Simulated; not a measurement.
# MgO: zone-centre modes as displacements

MgO (space group P6₃/mmc, No. 194); a = 3.492 Å and c = 4.194 Å. Drawn are three of the zone-centre modes. The arrows give direction and relative size of each atom's displacement. Modes computed with PBEsol by linear response (a plane-wave cutoff of 1143 eV and 9 × 9 × 6 k-points).

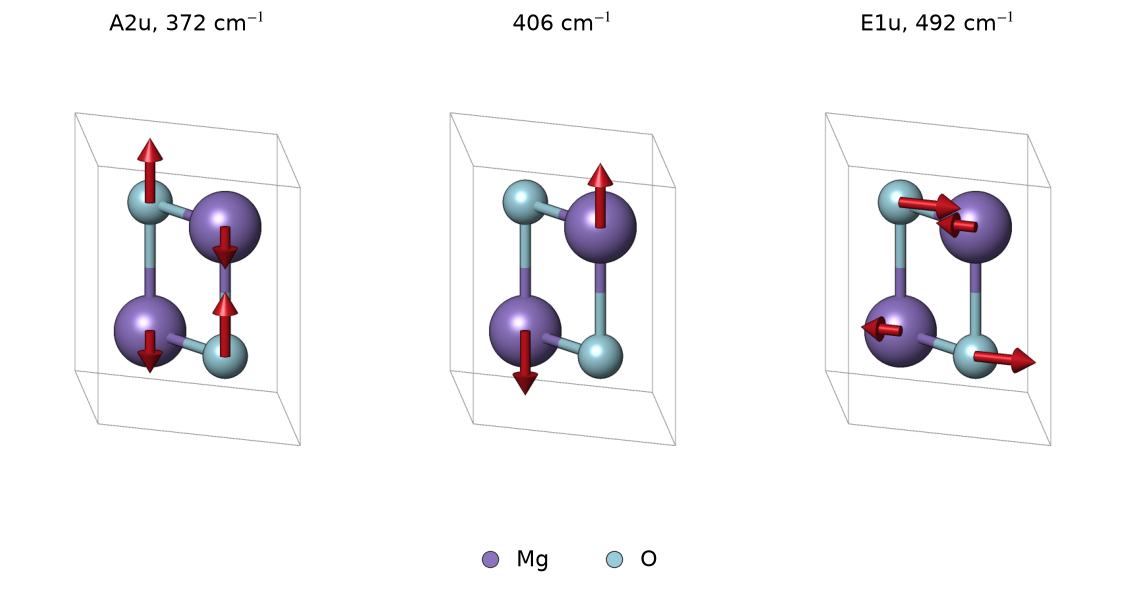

- The A2u mode at 372 cm⁻¹: O has 60 % of the kinetic energy. It absorbs infrared light.
- The mode at 406 cm⁻¹: Mg has 99 % of the kinetic energy. It absorbs no infrared light.
- The E1u mode at 492 cm⁻¹ is twofold, so the motion can also point elsewhere; in it O has 60 % of the kinetic energy.
- For polar vibrations these are the transverse frequencies; the longitudinal partner, which the crystal's own electric field lifts, lies higher.

This is not the usual form of MgO, which has the space group Fm3̄m.

Cost of the run (DFPT phonons, PBEsol, MgO, 4 atoms, k-mesh 9×9×6, cutoff 1142.9 eV): 95 s of wall time on 4 threads of Arm Neoverse V1, shared host.
